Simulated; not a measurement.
# The substitutional impurity Fe_B in BP (F-43m) at charge −1, part 2 of 2

How does the lattice of BP (F-43m) respond to Fe_B at charge −1, and which states lie at the filling edge? The model is a cell of 54 host atoms with 1 B taken out and 1 Fe put in.

Plane-wave PAW DFT, r2SCAN; relaxation and single points of a defect supercell at fixed charge in a uniform background.

So far: The structure; Relaxing the atoms, r2SCAN.

## 2. Relaxing the atoms, r2SCAN (continued)

Level of this step: plane-wave PAW DFT, r2SCAN; relaxation of all atoms of a defect supercell at fixed charge in a uniform background; PAW set soft_1.

The steps of the relaxation:

| step | energy less that of the first step (eV) | largest force component (eV/Å) |
| --- | --- | --- |
| 1 | 0.0000 | 4.3132 |
| 2 | -2.6130 | 1.1060 |
| 3 | -3.0451 | 0.0806 |
| 4 | -3.0476 | 0.0230 |
| 5 | -3.0477 | 0.0084 |

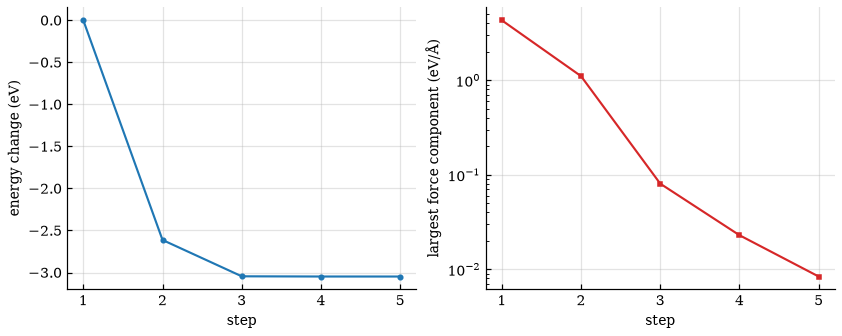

Energy and largest force along the relaxation.

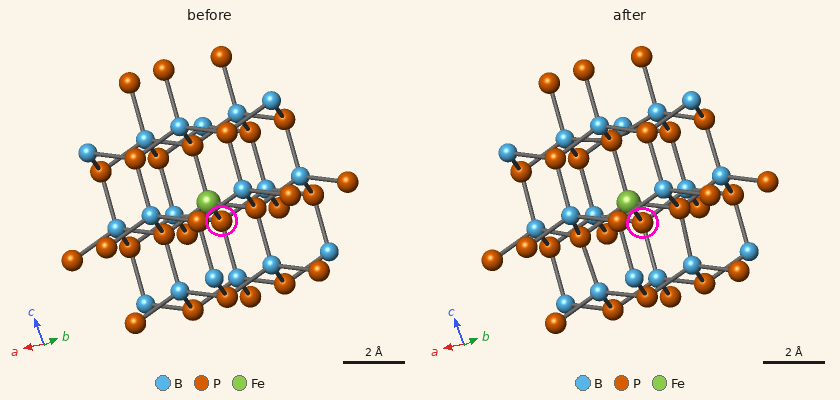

Before and after: the atoms that start within 5 Å of the centre. P22, which moves most, is ringed if it is among them.

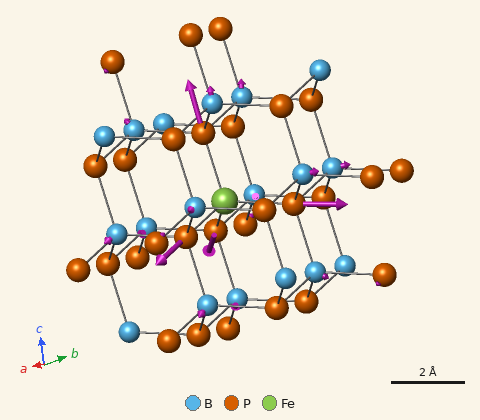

Displacements in the relaxation from the typed sites near the centre, exaggerated, the mean shift taken out; the longest in the cell stands for 0.17 Å.

The atoms that moved most (Å, from the sites as typed, ahead of the random displacement, the mean shift of all atoms taken out):

| atom | dx | dy | dz | length |
| --- | --- | --- | --- | --- |
| P22 | -0.101 | -0.095 | -0.095 | 0.168 |
| P28 | 0.099 | -0.093 | 0.093 | 0.165 |
| P24 | 0.098 | 0.093 | -0.092 | 0.163 |
| P40 | -0.097 | 0.093 | 0.093 | 0.163 |
| B35 | 0.027 | -0.020 | 0.013 | 0.035 |
| B25 | 0.026 | 0.013 | -0.019 | 0.035 |
| B45 | -0.026 | -0.020 | -0.013 | 0.035 |
| B41 | -0.026 | -0.013 | -0.020 | 0.035 |

The largest force component ends at 0.0084 eV/Å, within the tolerance of 0.02 eV/Å. The energy fell by 3.05 eV, counted from the randomly displaced start.

Neighbours of Fe47 at the end:

| atom | distance (Å) |
| --- | --- |
| P22 | 2.127 |
| P28 | 2.129 |
| P24 | 2.130 |
| P40 | 2.131 |
| B29 | 3.224 |
| B51 | 3.230 |
| B37 | 3.231 |
| B45 | 3.235 |
| B41 | 3.236 |
| B11 | 3.236 |
| B35 | 3.239 |
| B25 | 3.239 |
| B9 | 3.240 |
| B5 | 3.241 |
| B53 | 3.243 |
| B43 | 3.244 |

## 3. Levels and charges at this geometry

This run also reports how far each state near the gap is spread, and the spin density at the nuclei.

File qm1_M4.point/input.yaml:

```yaml
crystal:
  checkpoint: "../qm1_M4.relax.run"
  host: checkpoint
total_charge: -1
basis:
  ecutwfc: 500
  xc_grid: 2
hamiltonian:
  xc: r2scan
  pseudopotentials: { kind: paw, paw: { folder: soft_1 } }
kpoints:
  mp_grid: { grid: [2, 2, 2], shift: [0.5, 0.5, 0.5] }
magnetization:
  spin_polarized: true
  initial_magnetization: 4
  spin_locking: { lock_magnetization: hard }
scf:
  occupations: { method: fixed }
  max_iter: 100
output:
  forces: true
  eigenvalues: true
  charged_corrections:
    epsilon: 9.31
    static_epsilon: 9.42
    defect_position: [0.666667, 0.333333, 0.666667]
  eigenstates: { localisation: true }
  populations: true
  efg: {}
  band_densities: [{ bands: [v1, v1] }, { bands: [c1, c1] }]
  write_density: true
  write_potential: true
  volumetric_format: npy
checkpoint:
  read: "../qm1_M4.relax.run"
  write: "../qm1_M4.point.run"
  compress: false
  write_wavefunctions: false
  write_every: 100000
```

On the command line:

```
dft run input.yaml --threads 4 --pin off --max-ram 7536MiB --backend cpu --events-out ev --progress --plain --runs-dir out
```

Numbers of over 12 decimals in the logs are rounded to 6 here.

The log of the run:

```text
[...]
crystal.checkpoint: the structure is that of <dir>, a `relax` run, at its step 5: its result, under r2scan at a charge of -1 e; 54 atoms read, 1 with a starting moment; crystal.structure_sha256 for this input is
[...]
Crystal: 54 atoms, lattice volume = 630.129 Å³
Basis set: ecut = 500 eV, 16049 PW (Γ), exchange–correlation on 144×144×144 points (8 copies of the dense FFT grid, shifted against one another)
Bands: 171, of which v1, the nominal top of the filled ones, is band 115 counted from 1 (114 counted from 0)
Symmetry: 1 space group operations
[...]
k-points: 4 of 8 (time reversal used)
[...]
Stability of the state it starts from, as read at its close in the collinear treatment: not read, because the mixer in use, unlike msr1, does not test its closes by its own steps (another_mixer); its run was given moments
Starting moments: Σ|m| = 4 μB on 1 of 54 sites; this step starts from the density that it was given
[...]
SCF iter   1: F=—  HF=-29065.896051 eV  |F-HF|=—  |Δ(HF+E_count)|=         —  Δρ=2.62e-6 (↑1.67e-6 ↓2.62e-6)  dr2=3.56e-8  dr2_τ=3.24e-10  dr2_m=1.43e-9  M=4.000 μB ∫|m|=4.086 μB  β_m=1.20  ethr=6.43e-11  ⟨swp⟩=3.2  Hψ=3233  notcnv=0
[...]
SCF iter   2: F=-29065.896051 eV  HF=-29065.896051 eV  |F-HF|=3.64e-8  |Δ(HF+E_count)|=   1.72e-8  Δρ=2.42e-6 (↑1.54e-6 ↓2.42e-6)  dr2=3.02e-8  dr2_τ=2.72e-10  dr2_m=1.18e-9  M=4.000 μB ∫|m|=4.086 μB  ethr=1.55e-11  ⟨swp⟩=9.0  Hψ=6296  notcnv=0
SCF 1 converged in 2 iterations: F = -29065.896051 eV  dr2 = 3.02e-8
[...]
this state was not tested for a lower state beside it, because the mixer in use, unlike msr1, does not test its closes by its own steps (another_mixer; see scf.mixing.algorithm and scf.lower_state_search)
SCF converged after 2 iterations
Magnetization: 4.0000 μB (117.0000 up, 113.0000 down)
Absolute magnetization: 4.0886 μB (∫|ρ↑−ρ↓|, with the PAW one-centre terms)
[...]
Per-site moments (μB) at R_I (Å): [(0.000195852, 0.810498), (0.012264, 0.793975), (0.000187383, 0.810436), [... 51 left out ...]
Free energy (F): -29065.896051 eV
[...]
Internal energy: -29065.896051 eV  (E = F + TS)
E sigma→0 (E₀):  -29065.896051 eV
Fermi energy:    10.452636 (↑ 10.504210, ↓ 9.882425) eV
[...]
--- Forces (eV/Å), atoms counted from 1 ---
  atom   1  B      0.00025987    -0.00120398     0.00048540
  atom   2  P      0.00224646    -0.00147306    -0.00043252
  [... 8 atoms left out ...]
  atom  11  B     -0.00256897     0.00130510     0.00083372
  [... 10 atoms left out ...]
  atom  22  P     -0.00237605     0.00173115     0.00105151
  [... 1 atom left out ...]
  atom  24  P      0.00445122     0.00209276     0.00018237
  [... 3 atoms left out ...]
  atom  28  P      0.00089834    -0.00068161     0.00266647
  [... 8 atoms left out ...]
  atom  37  B     -0.00211780    -0.00032331    -0.00122499
  [... 2 atoms left out ...]
  atom  40  P      0.00285046    -0.00012538     0.00418594
  [... 2 atoms left out ...]
  atom  43  B      0.00006297     0.00086693     0.00094980
  [... 3 atoms left out ...]
  atom  47  Fe    -0.00684452    -0.00241614    -0.00825264
  [... 3 atoms left out ...]
  atom  51  B      0.00065539    -0.00033739     0.00087140
  [... 1 atom left out ...]
  atom  53  B      0.00005293    -0.00282475     0.00039718
  [... 1 atom left out ...]
  max |Σ_I F_I| component: 5.66e-3 eV/Å
--- PAW observables at the nuclei: V_zz in 10²¹ V/m², potentials from the cell's mean, atoms counted from 1 ---
  [... 20 lines on atoms farther from the defect left out ...]
  atom  11  B  V_zz =    -0.134203   η = 0.9004   by run symmetry: allowed
            electrostatic potential = -326.164181 V   contact ρ = 485.087561 e/Å³   contact ρ_s (e/Å³): all electrons +0.115136, valence +0.125559
  [... 20 lines on atoms farther from the defect left out ...]
  atom  22  P  V_zz =    -6.902494   η = 0.0145   by run symmetry: allowed
[...]
atom  24  P  V_zz =    -7.198103   η = 0.0158   by run symmetry: allowed
[...]
atom  28  P  V_zz =    -7.201679   η = 0.0160   by run symmetry: allowed
[...]
atom  37  B  V_zz =    +0.167115   η = 0.9009   by run symmetry: allowed
[...]
atom  40  P  V_zz =    -7.183600   η = 0.0318   by run symmetry: allowed
[...]
atom  43  B  V_zz =    -0.248425   η = 0.6975   by run symmetry: allowed
[...]
atom  47  Fe V_zz =   +11.168494   η = 0.0055   by run symmetry: allowed
[...]
atom  51  B  V_zz =    +0.165849   η = 0.8984   by run symmetry: allowed
[...]
atom  53  B  V_zz =    -0.246873   η = 0.6955   by run symmetry: allowed
[...]
--- Charged-cell corrections in eV (Makov–Payne, q = -1.000 e, ε = 9.310 of the electrons, 9.420 with the ions) ---
[...]
E_corr1          = +0.260537  (monopole, q²α_M/2εL)
  F Makov-Payne    = n/a  (the rows are of the electrons' constant alone; dft place-levels tells what screens the charge)
[...]
--- Band table (eV; the first three rows and the last of 8) ---
[...]
[... further k-points left out ...]
--- Löwdin populations: 54 sites ---
  site symbol       q [e]    m [muB]
     0      B      3.6435     0.0005
     1      P      4.2855     0.0229
  [... 8 atoms left out ...]
    10      B      3.6565     0.0356
  [... 10 atoms left out ...]
    21      P      4.6533     0.1529
  [... 1 atom left out ...]
    23      P      4.6590     0.1538
  [... 3 atoms left out ...]
    27      P      4.6590     0.1540
  [... 8 atoms left out ...]
    36      B      3.6556     0.0356
  [... 2 atoms left out ...]
    39      P      4.6591     0.1531
  [... 2 atoms left out ...]
    42      B      3.6672     0.0166
  [... 3 atoms left out ...]
    46     Fe     15.3211     2.7314
  [... 3 atoms left out ...]
    50      B      3.6555     0.0356
  [... 1 atom left out ...]
    52      B      3.6672     0.0167
  [... 1 atom left out ...]
  spilling = 0.008949 (of n_electrons = 230.000000)
--- Band densities, each state counted as filled ---
  window                                       electrons  max residual (eV)  cut levels
  bands: [v1, v1]                    1.000000 + 1.000000             5.3e-5           0
  bands: [c1, c1]                    1.000000 + 1.000000             4.1e-5           0
```

It took 1.8 min on 4 threads of Arm Neoverse N1, shared host; peak memory 3.1 GiB; 7 min of CPU time.

From eigenstates.tsv, first k-point; energies on the run's zero. The participation number counts the atoms that a state is spread over, of 54; bands count from 0.

| spin | band | energy (eV) | occupation | participation | largest share on | share |
| --- | --- | --- | --- | --- | --- | --- |
| down | 107 | 8.298 | 1.00 | 25.2 | Fe47 | 0.15 |
| down | 108 | 8.367 | 1.00 | 27.4 | Fe47 | 0.14 |
| down | 109 | 8.518 | 1.00 | 25.9 | Fe47 | 0.14 |
| down | 110 | 9.042 | 1.00 | 42.6 | Fe47 | 0.08 |
| down | 111 | 9.121 | 1.00 | 38.9 | Fe47 | 0.10 |
| down | 112 | 9.641 | 1.00 | 1.9 | Fe47 | 0.71 |
| down | 113 | 10.401 | 0.00 | 2.5 | Fe47 | 0.63 |
| down | 114 | 11.185 | 0.00 | 19.3 | Fe47 | 0.19 |
| down | 115 | 11.348 | 0.00 | 49.8 | P50 | 0.03 |
| down | 116 | 11.375 | 0.00 | 48.2 | Fe47 | 0.04 |
| down | 117 | 11.499 | 0.00 | 21.5 | Fe47 | 0.18 |
| up | 111 | 8.280 | 1.00 | 6.2 | Fe47 | 0.38 |
| up | 112 | 8.844 | 1.00 | 44.3 | Fe47 | 0.04 |
| up | 113 | 8.846 | 1.00 | 43.9 | Fe47 | 0.04 |
| up | 114 | 9.898 | 1.00 | 7.5 | Fe47 | 0.29 |
| up | 115 | 10.475 | 1.00 | 8.7 | Fe47 | 0.26 |
| up | 116 | 10.504 | 1.00 | 8.9 | Fe47 | 0.25 |
| up | 117 | 11.303 | 0.00 | 51.6 | P8 | 0.03 |
| up | 118 | 11.316 | 0.00 | 50.8 | P14 | 0.03 |
| up | 119 | 11.319 | 0.00 | 51.4 | P32 | 0.03 |
| up | 120 | 11.572 | 0.00 | 46.3 | P30 | 0.03 |
| up | 121 | 11.579 | 0.00 | 46.2 | P46 | 0.03 |

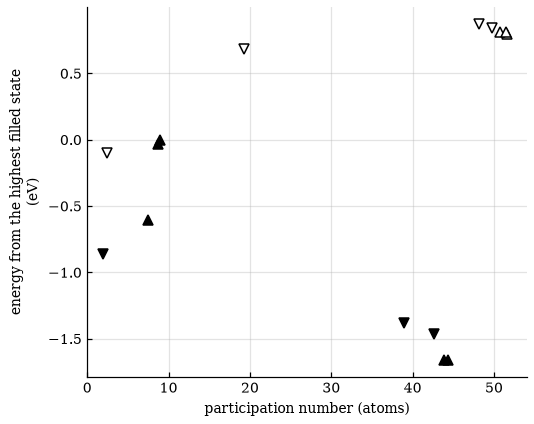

States next to the filling edge at the first k-point: energy against spread. Filled marks are occupied, open marks empty; triangles up and down are the spins.

Under r2SCAN at the first k-point of a 2×2×2 shifted mesh, the highest filled state is spin up, spread over 9 of 54 atoms, and the lowest empty one, 0.10 eV below it, is spin down, spread over 2 of 54 atoms.

Valence electrons by atom (Löwdin), nearest atoms first, with the excess over far atoms of the same element, which can also hold differences between inequivalent host sites (the log counts sites from 0):

| atom | distance from the centre (Å) | electrons | excess |
| --- | --- | --- | --- |
| Fe47 | 0.02 | 15.321 | - |
| P40 | 2.12 | 4.659 | 0.358 |
| P28 | 2.13 | 4.659 | 0.357 |
| P24 | 2.13 | 4.659 | 0.357 |
| P22 | 2.14 | 4.653 | 0.352 |
| B11 | 3.22 | 3.657 | 0.013 |
| B51 | 3.23 | 3.656 | 0.012 |
| B53 | 3.23 | 3.667 | 0.023 |

The largest moments in the atoms' spheres: Fe47 2.45, P28 0.03, P24 0.03, P40 0.03, P22 0.03, B37 0.02 μB.

Isotropic hyperfine couplings from the contact spin densities (Fermi contact term with core polarisation, no dipolar part), the largest:

| atom | isotope | distance from the centre (Å) | contact spin density (e/Å³) | A (MHz) |
| --- | --- | --- | --- | --- |
| P4 | 31P | 4.93 | 0.421 | 28.2 |
| P32 | 31P | 4.94 | 0.386 | 25.9 |
| P34 | 31P | 4.93 | 0.365 | 24.5 |
| P20 | 31P | 4.94 | 0.365 | 24.5 |
| P2 | 31P | 4.94 | 0.339 | 22.7 |
| P16 | 31P | 4.94 | 0.338 | 22.7 |
| B11 | 11B | 3.22 | 0.115 | 6.1 |
| B29 | 11B | 3.24 | 0.113 | 6.0 |
| B37 | 11B | 3.23 | 0.107 | 5.7 |
| B51 | 11B | 3.23 | 0.107 | 5.7 |

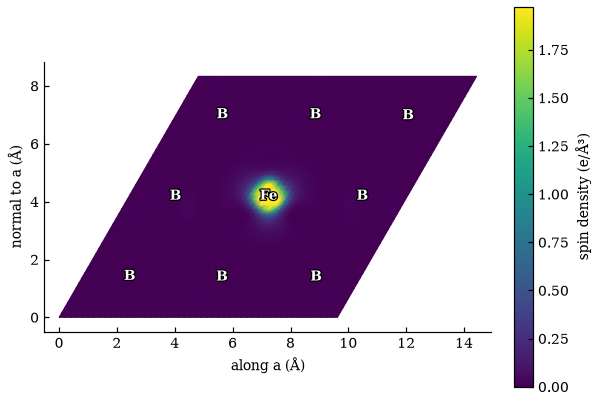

Spin density in the ac plane at fractional y = 0.333, through the centre, with atoms of B and Fe within 0.45 Å of it.

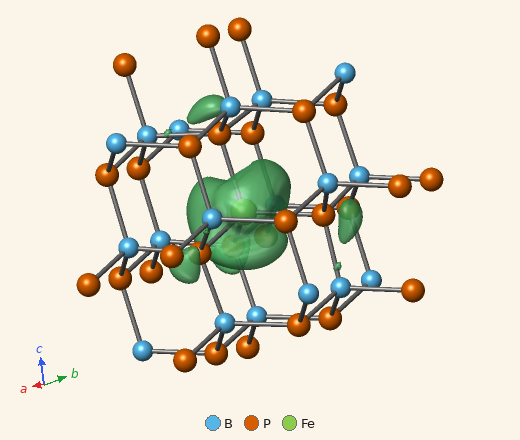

Surface of spin density = 0.034 e/Å³, which holds about 70 % of the integral of its size. Atoms within 5.5 Å of the centre are drawn.

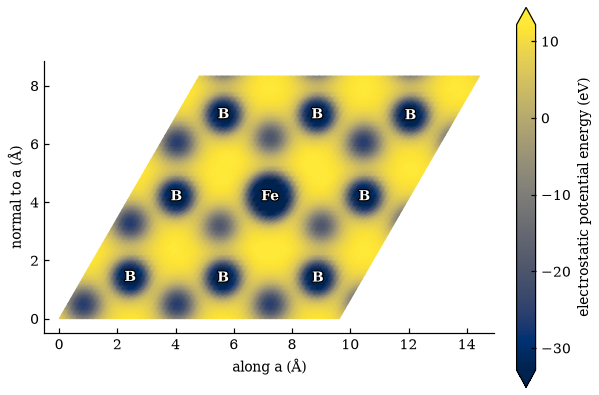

Electrostatic potential energy in the ac plane at fractional y = 0.333, through the centre, with atoms of B and Fe within 0.45 Å of it. With pseudopotentials it is smooth inside the atoms' cores, unlike the true potential.

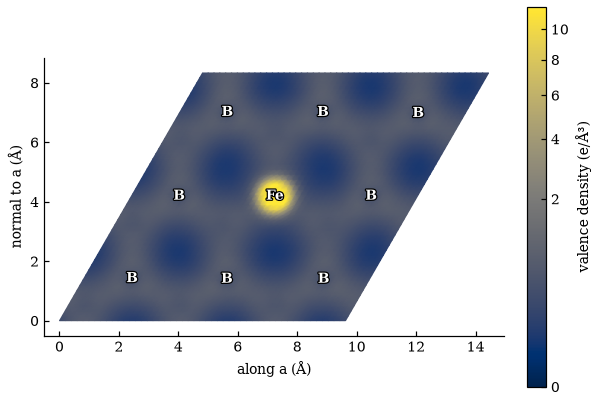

Valence density in the ac plane at fractional y = 0.333, through the centre, with atoms of B and Fe within 0.45 Å of it. It is the smooth field of the valence electrons, not physical close to the nuclei. The colour scale is stretched toward low values.

From the caveats of place-levels on the r2SCAN run of this state at a 2×2×2 shifted mesh, each cut to its opening words:

- charge −1 (4 μB): it parts from the run at its places by a charge that spreads by about 1.5 Å along one vector (1.4 Å or more is wide), by its potential at epsilon 9.31, taken [...]
- charge −1 (4 μB): its alignment with the host at atomic sites is doubtful: the mean over the far sites moves by +0.1548 eV from their farther parts to their nearer, more than [...]
- charge −1 (4 μB): its moments are held at its close (magnetization.spin_locking), by a field of 0.052 eV a Bohr magneton, and its energy and levels are of the state that this [...]
- charge −1 (4 μB): flagged: stability check not made

## 4. What came out

| Quantity | Value |
| --- | --- |
| charge | −1 |
| total moment | 4.00 μB, locked in the input |
| energy over the lowest state of this charge, uncorrected | 0.47 eV |
| energy gained in the first finished relaxation of this state as set up | 3.05 eV, from the randomly displaced start |
| largest displacement from the ideal sites | 0.17 Å |
| neighbours of Fe47 | P 2.13, P 2.13, P 2.13, P 2.13, B 3.22, B 3.23, B 3.23, B 3.24, B 3.24, B 3.24, B 3.24, B 3.24, B 3.24, B 3.24 Å |
| correction by place-levels, image charge and alignment (r2SCAN) | 0.01 eV |
| move of Fe47 off its site | 0.01 Å |
| highest filled state at the first k-point | spin up, spread over 9 of 54 atoms |
| lowest empty state at the first k-point | 0.10 eV below it, spin down, spread over 2 of 54 atoms |
| largest moment in an atom's sphere | 2.45 μB on Fe47 |
| largest contact hyperfine coupling | 28 MHz (31P, P4) |

**Reading.** At charge −1 the cell relaxes by 3.05 eV from its start (a figure that depends in part on that start) in its first finished relaxation; after the last one (r2SCAN) atoms stand up to 0.17 Å from the ideal sites; at the first k-point the highest filled state is spread over 9 of 54 atoms and the lowest empty one lies 0.10 eV below it. place-levels (r2SCAN) holds charge −1 at 2 μB (lowest), 0 μB (0.12 eV over the lowest) and 4 μB (0.44 eV over the lowest), and puts (0/−1) at 1.29 eV above the valence top, with a gap of 1.41 eV. Another run of this charge, with another spin or start, lies 0.47 eV lower under r2SCAN at a 2×2×2 shifted mesh, so this is not the ground state. The energy fell by 3.048 eV from the randomly displaced start; against the sites as typed, P22 ends farthest off, by 0.17 Å, once the mean shift is taken out. Limits: r2SCAN makes the gap too small and tends to spread out bound carriers.

[Logs are printed without paths, hosts, clocks, repeated set-up lines and the standing remarks that a program may print on its own settings, such as how far it seeks lower states.]

[Hosts, paths, dates, database ids (printed as entryN), source tags and the programs' standing remarks are cut or masked in the printed files.]

[A defect's name tells the site on which it was built; relaxed atoms can leave that site.]

[For some hosts the program warned that the k-mesh of the response run may be too coarse for force constants and the static dielectric constant; such warnings are not shown here.]
